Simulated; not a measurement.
**Lattice dynamics of BN (Fmm2)**

Wanted: phonon frequencies of BN (Fmm2) and what follows from them.

Program: an electronic-structure code. Level of theory: DFT LDA, scalar-relativistic, plane waves, PAW; PAW set soft_1. Results are calculated unless marked as measured.

## 1. The structure

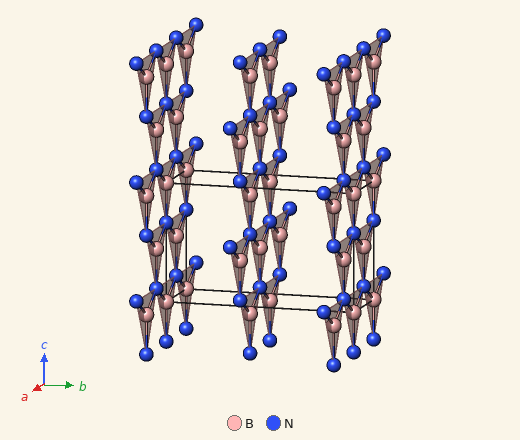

The starting structure, seen slightly off an axis (boron pink, nitrogen blue). 2×1×2 cells are drawn. This picture shows the conventional cell, with its axes. Some periodic images of atoms are drawn too.

## 2. Bringing the structure to rest

Harmonic phonons are second derivatives at a point where the forces vanish, and they are wanted at zero stress, so atoms and cell are relaxed first.

input.yaml

```yaml
crystal:
  lattice:
    - [0.0, 3.49531583, 2.16609124]
    - [1.2516321, 0.0, 2.16609124]
    - [1.2516321, 3.49531583, 0.0]
  atoms:
    - { symbol: B, position: [4.865e-05, 4.865e-05, 0.99995135] }
    - { symbol: "N", position: [0.66665134, 0.66665134, 0.33334866] }
kpoints:
  mp_grid: { grid: [12, 12, 12] }
hamiltonian:
  xc: lda
  pseudopotentials: { kind: paw, paw: { folder: soft_1 }, xc_functional: pbe }
scf:
  occupations: { method: gaussian, width: 0.02 }
output:
  forces: true
  stress: true
  eigenvalues: true
  write_density: true
  write_potential: true
  elf: true
  volumetric_format: npy
relax:
  adjacent_minimum: "off"
  f_tol: 0.005
  max_steps: 80
  cell: { stress_tol: 0.05 }
```

On the command line:

```
$ dft run input.yaml --threads 4 --pin off --max-ram 10240MiB --backend cpu --events-out ev --progress --plain --runs-dir out
```

Numbers of over 12 decimals in the logs are rounded to 6 here.

Log:

```text
Engine: dft, aarch64-unknown-linux-gnu
Pseudopotentials: kind: paw
Pseudopotential: B, paw, valence charge 3, recommended cutoff 420 eV (normal), soft_1/B.paw
Pseudopotential: N, paw, valence charge 5, recommended cutoff 420 eV (normal), soft_1/N.paw
Functional definition: SPW92
  exchange = slater_x
  correlation = pw_c
Crystal: 2 atoms, lattice volume = 18.953 Å³
Basis set: ecut = 420 eV, 365 PW (Γ)
Bands: 8, of which v1, the nominal top of the filled ones, is band 4 counted from 1 (3 counted from 0)
Symmetry: 4 space group operations
Space group: Fmm2 (ITA 42), of the structure as read, at distance tolerance 2.7e-5 Å
k-points: 280 of 1728 (time reversal used)
Non-local potential: B, projectors of the file, l = 0: 2, l = 1: 2, l = 2: 1
Non-local potential: N, projectors of the file, l = 0: 2, l = 1: 2, l = 2: 1
PAW form: soft (Blöchl's): semilocal exchange-correlation on the pseudo side does not see the compensation charge
PAW frozen core: B, regenerated for the run's functional, and the local potential with it (the file was generated under x = pbe(κ = 0.804, μ = 0.219515), c = pbe(β = 0.066725))
PAW frozen core: N, regenerated for the run's functional, and the local potential with it (the file was generated under x = pbe(κ = 0.804, μ = 0.219515), c = pbe(β = 0.066725))
PAW one-centre angular grid: B, 110 points (default); XC on 64 Gauss nodes
PAW one-centre angular grid: N, 110 points (default); XC on 64 Gauss nodes
Initial density: superposition of atomic densities (chi_scale 0.1, normalization cell, long waves kept (reshape's long-wave potential 0.01 eV rms))
Initial wavefunctions: pseudopotential atomic-orbital guess
Functional: x = slater, c = lda
SCF iter   1: F=—  HF=-527.771308 eV  |F-HF|=—  |Δ(HF+E_count)|=         —  Δρ=1.41e-1  dr2=3.76e0  ethr=3.10e-3  ⟨swp⟩=4.8  Hψ=15346  notcnv=0
preconditioner: auto → none  [insulator: Δε(μ)=5.285 eV  Ē_g=19.554 eV  σ=0.020 eV  W_gap=1.00  n_scr=2 (ndim 8)  ℏωp=24.1 eV  f_vac=0.000  D(μ)=0.00/eV (n_scr^D=0)  ε∞_Penn≈2.5]
SCF iter   2: F=—  HF=-526.503901 eV  |F-HF|=—  |Δ(HF+E_count)|=    1.27e0  Δρ=7.01e-2  dr2=5.17e-1  ethr=3.10e-3  ⟨swp⟩=3.0  Hψ=7601  notcnv=0
SCF iter   3: F=—  HF=-526.355142 eV  |F-HF|=—  |Δ(HF+E_count)|=   1.49e-1  Δρ=2.22e-2  dr2=5.37e-2  ethr=3.10e-3  ⟨swp⟩=2.3  Hψ=5208  notcnv=0
SCF iter   4: F=—  HF=-526.340455 eV  |F-HF|=—  |Δ(HF+E_count)|=   1.47e-2  Δρ=7.38e-3  dr2=5.26e-3  ethr=6.71e-4  ⟨swp⟩=1.7  Hψ=3971  notcnv=0
SCF iter   5: F=—  HF=-526.339367 eV  |F-HF|=—  |Δ(HF+E_count)|=   1.09e-3  Δρ=9.23e-4  dr2=7.31e-5  ethr=6.58e-5  ⟨swp⟩=3.1  Hψ=4554  notcnv=0
SCF iter   6: F=—  HF=-526.339362 eV  |F-HF|=—  |Δ(HF+E_count)|=   5.60e-6  Δρ=9.83e-5  dr2=9.50e-7  ethr=9.14e-7  ⟨swp⟩=1.1  Hψ=2420  notcnv=0
SCF iter   7: F=-526.339362 eV  HF=-526.339362 eV  |F-HF|=1.62e-8  |Δ(HF+E_count)|=   1.67e-7  Δρ=1.35e-5  dr2=2.17e-8  ethr=1.25e-9  ⟨swp⟩=9.3  Hψ=15979  notcnv=0
SCF 1 converged in 7 iterations: F = -526.339362 eV  dr2 = 2.17e-8
  greatest PAW one-centre occupation: 0.793 electrons in one spin orbital (limit 2), on the N atom at site 1 (counted from 0), in its partial waves of l = 0
relax step   1: F+E_penalty+E_count = -526.33936160 eV  Δ(F+E_penalty+E_count) = +0.000e0 eV  max|allowed force component| = 1.036e-2 eV/Å  Δτ_max = 0.0000 Å  P = -4.385 GPa  Ω = 18.953 Å³  (7 SCF iters, dr2 threshold 1.00e-7 eV, accepted)
Crystal: 2 atoms, lattice volume = 18.452 Å³
Basis set: ecut = 420 eV, 349 PW (Γ)
Initial density: handed on by an earlier stage of this run
Initial wavefunctions: those handed on with the density
iter 1 solved again at ethr=6.03e-5 eV; its pass at ethr=3.10e-3 eV (dr2=4.83e-3 eV) is discarded
SCF iter   1: F=—  HF=-526.348431 eV  |F-HF|=—  |Δ(HF+E_count)|=         —  Δρ=4.44e-3  dr2=5.05e-3  ethr=6.03e-5  ⟨swp⟩=1.0  Hψ=20394  notcnv=0
preconditioner: auto → none  [insulator: Δε(μ)=3.640 eV  Ē_g=18.422 eV  σ=0.020 eV  W_gap=1.00  n_scr=2 (ndim 8)  ℏωp=24.4 eV  f_vac=0.000  D(μ)=0.00/eV (n_scr^D=0)  ε∞_Penn≈2.8]
SCF iter   2: F=—  HF=-526.346647 eV  |F-HF|=—  |Δ(HF+E_count)|=   1.78e-3  Δρ=2.08e-3  dr2=5.56e-4  ethr=6.03e-5  ⟨swp⟩=2.8  Hψ=4398  notcnv=0
SCF iter   3: F=—  HF=-526.346481 eV  |F-HF|=—  |Δ(HF+E_count)|=   1.66e-4  Δρ=5.72e-4  dr2=6.72e-5  ethr=6.95e-6  ⟨swp⟩=2.4  Hψ=4000  notcnv=0
SCF iter   4: F=—  HF=-526.346466 eV  |F-HF|=—  |Δ(HF+E_count)|=   1.48e-5  Δρ=1.62e-4  dr2=1.82e-6  ethr=8.40e-7  ⟨swp⟩=2.5  Hψ=3357  notcnv=0
SCF iter   5: F=-526.346466 eV  HF=-526.346466 eV  |F-HF|=7.47e-9  |Δ(HF+E_count)|=   3.72e-7  Δρ=9.37e-6  dr2=1.15e-8  ethr=2.50e-9  ⟨swp⟩=8.8  Hψ=15266  notcnv=0
SCF 2 converged in 5 iterations: F = -526.346466 eV  dr2 = 1.15e-8
  greatest PAW one-centre occupation: 0.794 electrons in one spin orbital (limit 2), on the N atom at site 1 (counted from 0), in its partial waves of l = 0
relax step   2: F+E_penalty+E_count = -526.34646623 eV  Δ(F+E_penalty+E_count) = -7.105e-3 eV  max|allowed force component| = 8.412e-3 eV/Å  Δτ_max = 0.0001 Å  P = -1.718 GPa  Ω = 18.452 Å³  energy of the carried Pulay correction = +1.389e-3 eV  (5 SCF iters, dr2 threshold 2.00e-7 eV, accepted)
Crystal: 2 atoms, lattice volume = 17.830 Å³
Basis set: ecut = 420 eV, 333 PW (Γ)
iter 1 solved again at ethr=7.26e-5 eV; its pass at ethr=3.10e-3 eV (dr2=5.80e-3 eV) is discarded
SCF iter   1: F=—  HF=-526.352568 eV  |F-HF|=—  |Δ(HF+E_count)|=         —  Δρ=5.04e-3  dr2=6.43e-3  ethr=7.26e-5  ⟨swp⟩=1.0  Hψ=20755  notcnv=0
preconditioner: auto → none  [insulator: Δε(μ)=3.537 eV  Ē_g=18.595 eV  σ=0.020 eV  W_gap=1.00  n_scr=2 (ndim 8)  ℏωp=24.9 eV  f_vac=0.000  D(μ)=0.00/eV (n_scr^D=0)  ε∞_Penn≈2.8]
SCF iter   2: F=—  HF=-526.350394 eV  |F-HF|=—  |Δ(HF+E_count)|=   2.17e-3  Δρ=2.43e-3  dr2=7.24e-4  ethr=7.26e-5  ⟨swp⟩=2.8  Hψ=4373  notcnv=0
SCF iter   3: F=—  HF=-526.350200 eV  |F-HF|=—  |Δ(HF+E_count)|=   1.94e-4  Δρ=7.27e-4  dr2=9.75e-5  ethr=9.05e-6  ⟨swp⟩=2.1  Hψ=4151  notcnv=0
SCF iter   4: F=—  HF=-526.350184 eV  |F-HF|=—  |Δ(HF+E_count)|=   1.52e-5  Δρ=2.09e-4  dr2=2.95e-6  ethr=1.22e-6  ⟨swp⟩=2.4  Hψ=3294  notcnv=0
SCF iter   5: F=-526.350185 eV  HF=-526.350185 eV  |F-HF|=7.72e-9  |Δ(HF+E_count)|=   7.04e-7  Δρ=1.03e-5  dr2=1.29e-8  ethr=2.50e-9  ⟨swp⟩=6.7  Hψ=13274  notcnv=0
SCF 3 converged in 5 iterations: F = -526.350185 eV  dr2 = 1.29e-8
  greatest PAW one-centre occupation: 0.795 electrons in one spin orbital (limit 2), on the N atom at site 1 (counted from 0), in its partial waves of l = 0
relax step   3: F+E_penalty+E_count = -526.35018512 eV  Δ(F+E_penalty+E_count) = -3.719e-3 eV  max|allowed force component| = 4.765e-3 eV/Å  Δτ_max = 0.0001 Å  P = +0.365 GPa  Ω = 17.830 Å³  energy of the carried Pulay correction = +3.169e-3 eV  (5 SCF iters, dr2 threshold 2.00e-7 eV, accepted)
[... from here on, the SCF cycles and remarks between the steps are left out ...]
relax step   4: F+E_penalty+E_count = -526.35032257 eV  Δ(F+E_penalty+E_count) = -1.375e-4 eV  max|allowed force component| = 2.942e-3 eV/Å  Δτ_max = 0.0001 Å  P = +0.117 GPa  Ω = 17.800 Å³  energy of the carried Pulay correction = +3.259e-3 eV  (3 SCF iters, dr2 threshold 2.00e-7 eV, accepted)
relax step   5: F+E_penalty+E_count = -526.35034614 eV  Δ(F+E_penalty+E_count) = -2.357e-5 eV  max|allowed force component| = 9.672e-4 eV/Å  Δτ_max = 0.0001 Å  P = +0.003 GPa  Ω = 17.793 Å³  energy of the carried Pulay correction = +3.277e-3 eV  (3 SCF iters, dr2 threshold 9.97e-8 eV, accepted)
relax step   6: F+E_penalty+E_count = -526.34814468 eV  Δ(F+E_penalty+E_count) = +2.201e-3 eV  max|allowed force component| = 9.276e-4 eV/Å  Δτ_max = 0.0000 Å  P = -0.233 GPa  Ω = 17.793 Å³  stress off target by 3.20e-1 GPa  SCF on the basis re-selected at this cell (its energy is not comparable with the rows above)  (5 SCF iters)
relax step   7: F+E_penalty+E_count = -526.34904804 eV  Δ(F+E_penalty+E_count) = -9.034e-4 eV  max|allowed force component| = 4.661e-3 eV/Å  Δτ_max = 0.0001 Å  P = +0.076 GPa  Ω = 17.554 Å³  energy of the carried Pulay correction = +7.438e-4 eV  (5 SCF iters, dr2 threshold 2.00e-7 eV, accepted)
relax step   8: F+E_penalty+E_count = -526.34891461 eV  Δ(F+E_penalty+E_count) = +1.334e-4 eV  max|allowed force component| = 3.323e-4 eV/Å  Δτ_max = 0.0001 Å  P = +0.006 GPa  Ω = 17.604 Å³  energy of the carried Pulay correction = +5.905e-4 eV  (4 SCF iters, dr2 threshold 3.07e-8 eV, accepted)
relax step   9: F+E_penalty+E_count = -526.34837666 eV  Δ(F+E_penalty+E_count) = +5.379e-4 eV  max|allowed force component| = 3.146e-4 eV/Å  Δτ_max = 0.0000 Å  P = -0.025 GPa  Ω = 17.604 Å³  stress off target by 5.97e-2 GPa  SCF on the basis re-selected at this cell (its energy is not comparable with the rows above)  (5 SCF iters)
relax step  10: F+E_penalty+E_count = -526.34848003 eV  Δ(F+E_penalty+E_count) = -1.034e-4 eV  max|allowed force component| = 1.005e-3 eV/Å  Δτ_max = 0.0000 Å  P = -0.001 GPa  Ω = 17.573 Å³  energy of the carried Pulay correction = +9.759e-5 eV  (4 SCF iters, dr2 threshold 8.92e-9 eV, accepted)
iter 1 solved again at ethr=5.43e-8 eV; its pass at ethr=3.10e-3 eV (dr2=4.34e-6 eV) is discarded
SCF iter   1: F=—  HF=-526.348380 eV  |F-HF|=—  |Δ(HF+E_count)|=         —  Δρ=1.67e-5  dr2=1.14e-8  ethr=5.43e-8  ⟨swp⟩=3.3  Hψ=21691  notcnv=0
preconditioner: auto → none  [insulator: Δε(μ)=3.398 eV  Ē_g=18.591 eV  σ=0.020 eV  W_gap=1.00  n_scr=2 (ndim 8)  ℏωp=25.1 eV  f_vac=0.000  D(μ)=0.00/eV (n_scr^D=0)  ε∞_Penn≈2.8]
SCF iter   2: F=—  HF=-526.348380 eV  |F-HF|=—  |Δ(HF+E_count)|=   3.96e-8  Δρ=7.87e-6  dr2=2.67e-9  ethr=1.42e-10  ⟨swp⟩=2.1  Hψ=3089  notcnv=0
SCF iter   3: F=—  HF=-526.348380 eV  |F-HF|=—  |Δ(HF+E_count)|=   1.72e-9  Δρ=2.62e-6  dr2=8.22e-10  ethr=3.34e-11  ⟨swp⟩=2.5  Hψ=3454  notcnv=0
SCF iter   4: F=-526.348380 eV  HF=-526.348380 eV  |F-HF|=1.59e-12  |Δ(HF+E_count)|=  2.22e-10  Δρ=3.46e-7  dr2=7.20e-12  ethr=1.00e-12  ⟨swp⟩=4.1  Hψ=9819  notcnv=0
SCF 11 converged in 4 iterations: F = -526.348380 eV  dr2 = 7.20e-12
relax step  11: F+E_penalty+E_count = -526.34837978 eV  Δ(F+E_penalty+E_count) = +1.003e-4 eV  max|allowed force component| = 9.924e-4 eV/Å  Δτ_max = 0.0000 Å  P = -0.005 GPa  Ω = 17.573 Å³  stress off target by 1.27e-2 GPa  SCF on the basis re-selected at this cell (its energy is not comparable with the rows above)  (4 SCF iters)
basis re-selected at this cell: Δ(F+E_penalty+E_count) = +1.003e-4 eV, ΔP = -0.004 GPa vs the last step (what re-selecting the basis moved, of the pressure what is left beyond the Pulay correction that the steps carried, after the strain that the cell walked since its last selection, with what the two solves' SCF thresholds leave and, on support functions, any second-order correction that the steps lacked; it is no m [...]
SCF converged after 4 iterations
Free energy (F): -526.348380 eV
Harris-Foulkes:  -526.348380 eV  (|F-HF|=1.59e-12)
Internal energy: -526.348380 eV  (E = F + TS)
E sigma→0 (E₀):  -526.348380 eV
Fermi energy:    6.550530 eV
--- Per-component energies (eV) ---
  E_band       = -19.281139
  E_kinetic    = 181.871048
  E_local      = -326.112065  (includes V_loc(G=0)·N_el)
  E_nonlocal   = 45.161715
  E_hartree    = 109.056105
  E_xc         = -91.070269
  E_vxc        = -112.918320  (∫ρ·V_xc dr)
  E_paw        = -192.053238  (= ΣΔE_a)
  E_vpaw       = -25.396590  (= ΣTr[D̂ρ^β])
  E_aug_tail   = 0.000893  (compensation charges beyond the density's cutoff)
  E_ewald      = -253.328447
  E_core_change = 0.125878  (= ΣΔE_core)
  E_smearing   = -0.000000  (= −TS)
  E_closure    = 0.000000  (closes the sum)
  Σ components = -526.348380   (vs F -526.348380, Δ=0.00e0)
--- Forces (eV/Å), atoms counted from 1 ---
  atom   1  B     -0.00000000     0.00000000    -0.00099240
  atom   2  N      0.00000000    -0.00000000     0.00099246
  max |Σ_I F_I| component: 5.90e-8 eV/Å
--- Stress (GPa, compression-positive) ---
       -0.001118      -0.000000       0.000000
       -0.000000      -0.012744      -0.000000
        0.000000      -0.000000      -0.000010
  P = ⅓ Tr σ = -0.0046 GPa (-0.046 kbar)
--- Band table (eV; the first three rows and the last of 280) ---
  k-point 0: bands = ["-13.0190", "0.5430", "3.4094", "3.4121", "9.7135", "16.3536", "16.4687", "17.9289"]
  k-point 1: bands = ["-12.8755", "0.6610", "2.8544", "3.1450", "10.0437", "16.3585", "16.9866", "17.4181"]
  k-point 2: bands = ["-12.4533", "1.0036", "1.4701", "2.5011", "10.9101", "16.0447", "16.2301", "18.6117"]
  k-point 279: bands = ["-9.7594", "-4.3584", "0.5589", "4.4847", "10.8457", "14.3373", "16.9217", "18.7688"]
--- Relaxed structure (8 steps of the walk, 8 accepted, 3 SCFs on fresh bases) ---
  F+E_penalty+E_count = -526.34837978 eV   max|allowed force component| = 9.924e-4 eV/Å   (the final SCF, on the basis selected at the relaxed cell)
  cell:  # Å, volume = 17.5732 Å³
    - [1.3412946266089943e-17, 3.278775, 2.152787]
    - [1.244825, 4.304383897953623e-18, 2.152787]
    - [1.244825, 3.278775, 8.046258131301962e-19]
  atoms:
    - { symbol: B, position: [0.000127922, 0.000127922, 0.999872] }
    - { symbol: N, position: [0.666572, 0.666572, 0.333428] }
```

The job ended after 18 s (4 threads of Arm Neoverse V1, shared host; peak memory 0.36 GiB).

The steps of the relaxation:

```
step  energy less that of the first step (eV)  largest force component (eV/Å)  pressure (GPa)  volume (Å³)
   1                                   0.0000                          0.0104           -4.39        18.95
   2                                  -0.0071                          0.0084           -1.72        18.45
   3                                  -0.0108                          0.0048            0.37        17.83
   4                                  -0.0110                          0.0029            0.12        17.80
   5                                  -0.0110                          0.0010            0.00        17.79
  6*                                  -0.0088                          0.0009           -0.23        17.79
   7                                  -0.0097                          0.0047            0.08        17.55
   8                                  -0.0096                          0.0003            0.01        17.60
  9*                                  -0.0090                          0.0003           -0.03        17.60
  10                                  -0.0091                          0.0010            0.00        17.57
 11*                                  -0.0090                          0.0010            0.00        17.57
```

Relaxation steps marked * repeat the geometry before them on a plane-wave basis chosen anew for their cell, so energy and pressure can jump there.

The run keeps the 4 symmetry operations that it works with, so distortions that break them were not tested.

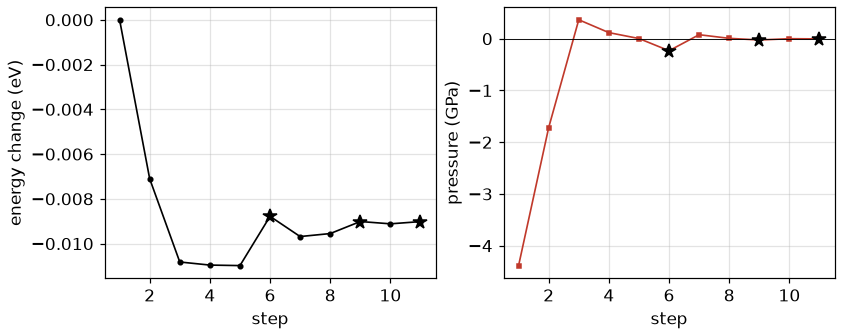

Energy and pressure along the relaxation. Stars mark steps on a basis chosen anew.

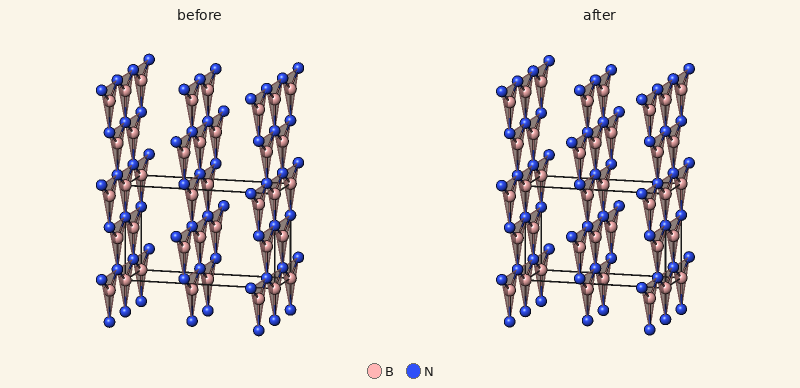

The structure before and after the relaxation, drawn at the same scale.

```
conventional cell, symmetrised  before  after  change
                         a (Å)   2.503  2.490  -0.5 %
                         b (Å)   6.991  6.558  -6.2 %
                         c (Å)   4.332  4.306  -0.6 %
              volume (Å³/atom)    9.48   8.79  -7.3 %
```

The relaxed structure:

```cif
data_structure
_symmetry_space_group_name_H-M 'P 1'
_symmetry_Int_Tables_number 1
_cell_length_a 3.9224
_cell_length_b 2.4868
_cell_length_c 3.5071
_cell_angle_alpha 79.766
_cell_angle_beta 38.603
_cell_angle_gamma 61.632
_cell_volume 17.57
loop_
_atom_site_label
_atom_site_type_symbol
_atom_site_fract_x
_atom_site_fract_y
_atom_site_fract_z
_atom_site_occupancy
B1 B 0.00013 0.00013 0.99987 1
N2 N 0.66657 0.66657 0.33343 1
```

Numbers from this step:

| Quantity | Value |
| --- | --- |
| pressure | -0.004624 GPa |
| gap on the k-mesh | 3.398 eV |
| volume per atom | 8.787 Å³ |
| direct gap on mesh | 4.442 eV |

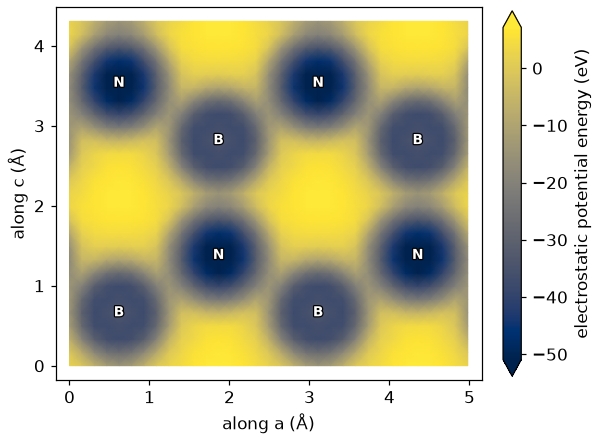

Electrostatic potential energy in the ac plane of the conventional cell at fractional y = 0.000, with atoms of B and N within 0.2 Å of it. With pseudopotentials it is smooth inside the atoms' cores, unlike the true potential. The map starts off the cell's origin, so that atoms lie inside it.

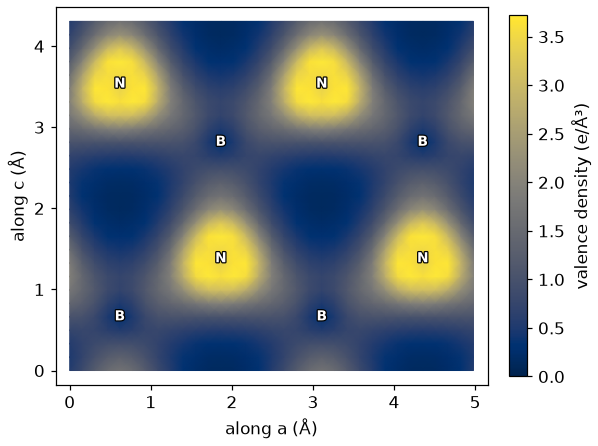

Valence density in the ac plane of the conventional cell at fractional y = 0.000, with atoms of B and N within 0.2 Å of it. It is the smooth field of the valence electrons, not physical close to the nuclei. The map starts off the cell's origin, so that atoms lie inside it.

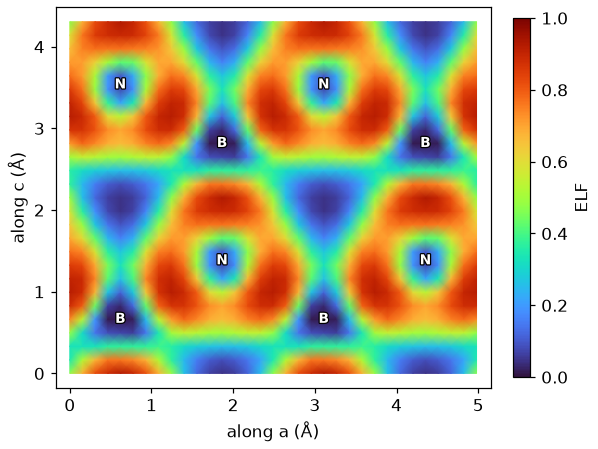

ELF in the ac plane of the conventional cell at fractional y = 0.000, with atoms of B and N within 0.2 Å of it. It is the smooth field of the valence electrons, not physical close to the nuclei. The map starts off the cell's origin, so that atoms lie inside it.

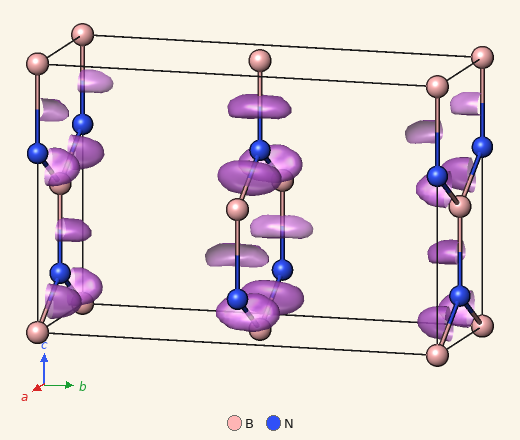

Surface of ELF = 0.85.

In this step the volume went from 9.48 to 8.79 Å³/atom.

## 3. Tight relaxation

Phonons need a cell at rest on their own settings, so the relaxation is repeated with tight tolerances on forces and stress on the k mesh and occupations of the first response run.

input.yaml, the sections that differ from step 2:

```yaml
crystal:
  lattice:
    - [0.0, 3.278774652, 2.1527870066]
    - [1.2448248327, 0.0, 2.1527870066]
    - [1.2448248327, 3.278774652, 0.0]
  atoms:
    - { symbol: B, position: [0.0001279222, 0.0001279222, 0.9998720778] }
    - { symbol: "N", position: [0.6665720678, 0.6665720678, 0.3334279322] }
scf:
  occupations: { method: fixed }
output:
  forces: true
  stress: true
  eigenvalues: true
relax:
  adjacent_minimum: "off"
  f_tol: 0.001
  max_steps: 60
  cell: { stress_tol: 0.01 }
# kpoints, hamiltonian: as in step 2
```

Log:

```text
[...]
Crystal: 2 atoms, lattice volume = 17.573 Å³
Basis set: ecut = 420 eV, 333 PW (Γ)
Bands: 8, of which v1, the nominal top of the filled ones, is band 4 counted from 1 (3 counted from 0)
Symmetry: 4 space group operations
[...]
k-points: 280 of 1728 (time reversal used)
[...]
--- Band table (eV; the first three rows and the last of 280) ---
[...]
--- Relaxed structure (2 steps of the walk, 2 accepted, 1 SCFs on fresh bases) ---
[...]
cell:  # Å, volume = 17.5696 Å³
    - [0.0, 3.278096, 2.152794]
    - [1.244819971625, 0.0, 2.152794]
    - [1.244819971625, 3.278096, 0.0]
  atoms:
    - { symbol: B, position: [0.000126622, 0.000126622, 0.999873] }
    - { symbol: N, position: [0.666573, 0.666573, 0.333427] }
[key lines of the parts left out:]
SCF converged after 4 iterations
Free energy (F): -526.348384 eV
Fermi energy:    4.853987 eV
P = ⅓ Tr σ = -0.0024 GPa (-0.024 kbar)
```

Wall time 4.9 s (4 threads); peak memory 0.34 GiB.

Little changed from the start: no atom moved by 0.005 Å and no cell edge by 0.1 %.

This step gave:

| Item | Value |
| --- | --- |
| pressure | -0.002401 GPa |
| gap on the k-mesh | 3.397 eV |
| volume per atom | 8.785 Å³ |

The largest force component left is 0.57 meV/Å and the pressure is -0.002 GPa, within the tolerances set. The cell now holds 8.78 Å³/atom.

[end of part 1 of 3]

[Logs are printed without paths, hosts, clocks, repeated set-up lines and the standing remarks that a program may print on its own settings, such as how far it seeks lower states.]

[Hosts, paths, dates, database ids (printed as entryN), source tags and the programs' standing remarks are cut or masked in the printed files.]
